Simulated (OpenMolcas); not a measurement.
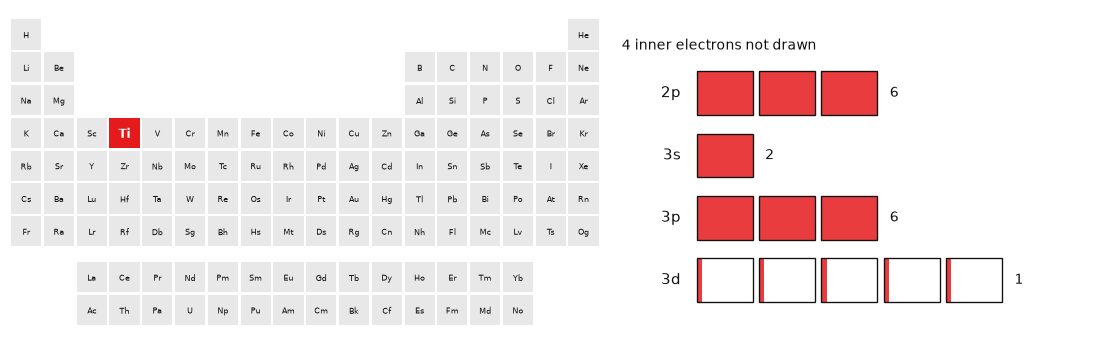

**Figure 1.** Left, the place of titanium in the periodic table; right, the outer shells of the leading configuration of the lowest level: a box for each of the 2l + 1 orbitals, shaded by the share of the shell that is filled, with the electron count at the right.

# Run report: Ti³⁺, multiconfigurational calculation

System: Ti³⁺, among 6 point charges of −1 e at 2 Å, octahedron (Oh), whose field is part of the energies.
Method: state-averaged SS-CASPT2, IPEA shift 0.25, imaginary shift 0.1 hartree, closed shells 3s 3p correlated, active space 1 electron in the shell 3d, basis ANO-RCC-VDZP, DKH2 scalar Hamiltonian, spin-orbit coupling by RASSI with atomic mean-field integrals (OpenMolcas).

**The input**
```
&GATEWAY
Coord
1

Ti 0.0 0.0 0.0
Basis=ANO-RCC-VDZP
Group=XYZ
NoMove
AngMom=0.0 0.0 0.0
AMFI
XField
3 Angstrom 0
2.000000 0.000000 0.000000 -1.000000
0.000000 2.000000 0.000000 -1.000000
0.000000 0.000000 2.000000 -1.000000
&SEWARD
&RASSCF
FileOrb=start.orb
Symmetry=1
Spin=2
nActEl=1 0 0
Inactive=3 6
Ras2=5 0
CIRoot=5 5 1
SDav=5
CIMx=300
Iter=120 100
PrWF=0.3
OrbListing=Nothing
MaxOrb=0
>>> COPY $Project.JobIph JOB001
&RASSI
NrOfJobIphs=1 5
1 2 3 4 5
IphNames
JOB001
EJob
SpinOrbit
DIPRint=1.0
SOCoupling=1000.0
Subsets=2
Property=9
'ANGMOM' 1 'ANGMOM' 2 'ANGMOM' 3 'MLTPL  1' 1 'MLTPL  1' 2 'MLTPL  1' 3
'AMFI' 1 'AMFI' 2 'AMFI' 3
SOProperty=3
'ANGMOM' 1 'ANGMOM' 2 'ANGMOM' 3
>>> COPY JOB001 $Project.JobIph
&CASPT2
Multistate=5 1 2 3 4 5
NoMult
Frozen=2 3
IPEA=0.25
Imaginary=0.1
MaxIter=60
WThr=0.0 0.3 0.05
PrWF=0.5
NoMix
```

The file start.orb holds starting orbitals from an earlier step. A driver script formed the levels outside the program, from RASSI's spin-orbit matrix and the CASPT2 energies (for multi-state variants, the effective Hamiltonian), averaged over the components of each term or state. The log and the time are those of the CASPT2 step.

Hardware: 1 thread of Arm Neoverse V2, 24 GiB of memory available, shared host.

Run as:
```bash
OMP_NUM_THREADS=1 MOLCAS_MEM=1689 MOLCAS_PROJECT=a pymolcas a.inp > a.log  # once for each step of the input, in one work folder
```

**The program's output (extracts)**
```
--- CASPT2 ---
Orbital specifications:
      -----------------------

      Symmetry species                           1   2
                                                ag  au
      Frozen orbitals                            2   3
      Inactive orbitals                          1   3
      Active orbitals                            5   0
      Secondary orbitals                         7  13
      Deleted orbitals                           0   0
      Number of basis functions                 15  19
Type of calculation                        SS-CASPT2
      Fock operator                              state-specific
      IPEA shift                                 0.25
      Real shift                                 0.00
      Imaginary shift                            0.10
      The input orbitals will be transformed to quasi-canonical
Reference energy:        -855.8509756230
      E2 (Non-variational):      -0.2085164555
      Shift correction:          -0.0000859086
      E2 (Variational):          -0.2086023641
      Total energy:            -856.0595779871
      Residual norm:              0.0000008272
      Reference weight:           0.96081
      Contributions to the CASPT2 correlation energy
      Active & Virtual Only:          0.0000000000
      One Inactive Excited:          -0.0398365973
      Two Inactive Excited:          -0.1686798582
Reference energy:        -855.8509756230
      E2 (Non-variational):      -0.2085167371
      Shift correction:          -0.0000859093
      E2 (Variational):          -0.2086026464
      Total energy:            -856.0595782693
      Residual norm:              0.0000008250
      Reference weight:           0.96081
      Contributions to the CASPT2 correlation energy
      Active & Virtual Only:          0.0000000000
      One Inactive Excited:          -0.0398369524
      Two Inactive Excited:          -0.1686797847
::    CASPT2 Root  1     Total energy:   -856.05957799
::    CASPT2 Root  2     Total energy:   -856.05957827
::    CASPT2 Root  3     Total energy:   -856.05957792
::    CASPT2 Root  4     Total energy:   -856.04180749
::    CASPT2 Root  5     Total energy:   -856.04188667
```

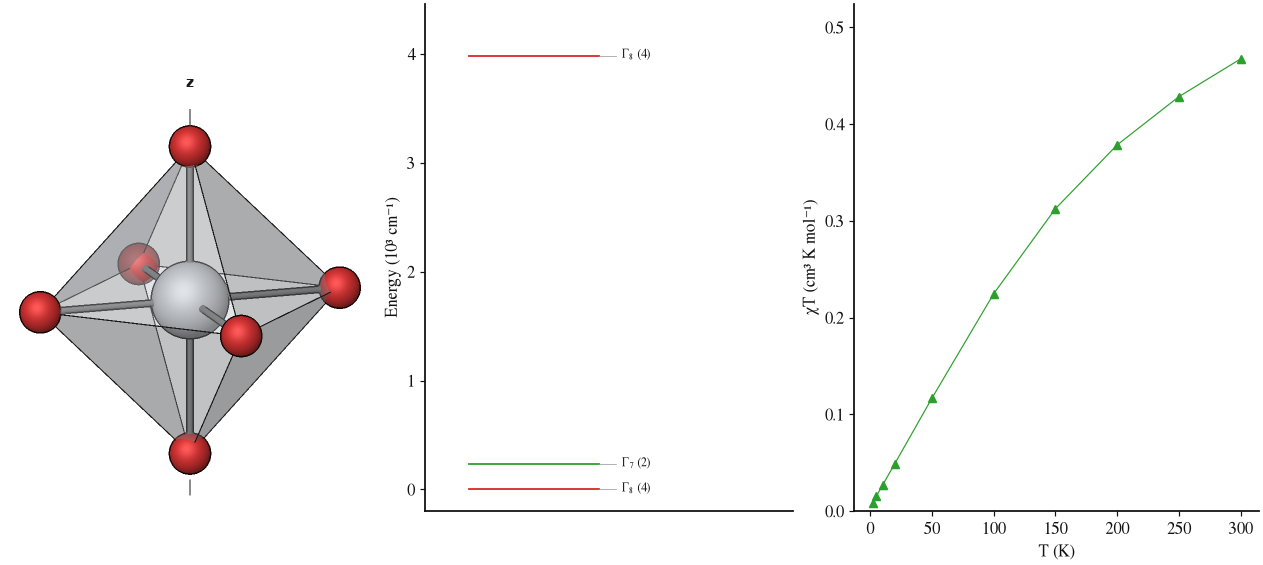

**Figure 2.** Ti³⁺ (3d) among 6 point charges of −1 e at 2 Å, arranged as: octahedron (Oh), with its levels and susceptibility. Labels give the representation in O, Td, D4 or D3 as the site allows (double group for half-integer spin) where it could be assigned and, in brackets, the degeneracy; spin-free states, where drawn, share the zero of the spin-orbit levels. Powder susceptibility by Van Vleck's formula. The ground level is Γ₈, 4-fold degenerate, 100 % from states of spin multiplicity 2. The next level lies at 231 cm⁻¹ (Γ₇). χT is 0.00871 cm³ K mol⁻¹ at 2 K and 0.467 at 300 K, an effective moment of 1.93 μB.

**Results in brief**

```
                                 quantity               value
                                  outcome           converged
      energy of the lowest spin-free term  −856.05958 hartree
    energy of the lowest spin-orbit level  −856.05996 hartree
                CASPT2 correlation energy     −0.2086 hartree
largest spread among components of a term           17.4 cm⁻¹
                  lowest reference weight               0.961
```

**Remarks**

Caveats: point charges lack covalency, field too small at true ligand charges.

Run time: the OpenMolcas run behind this took 0.42 s on one thread of Arm Neoverse V2. The machine was shared with other jobs.
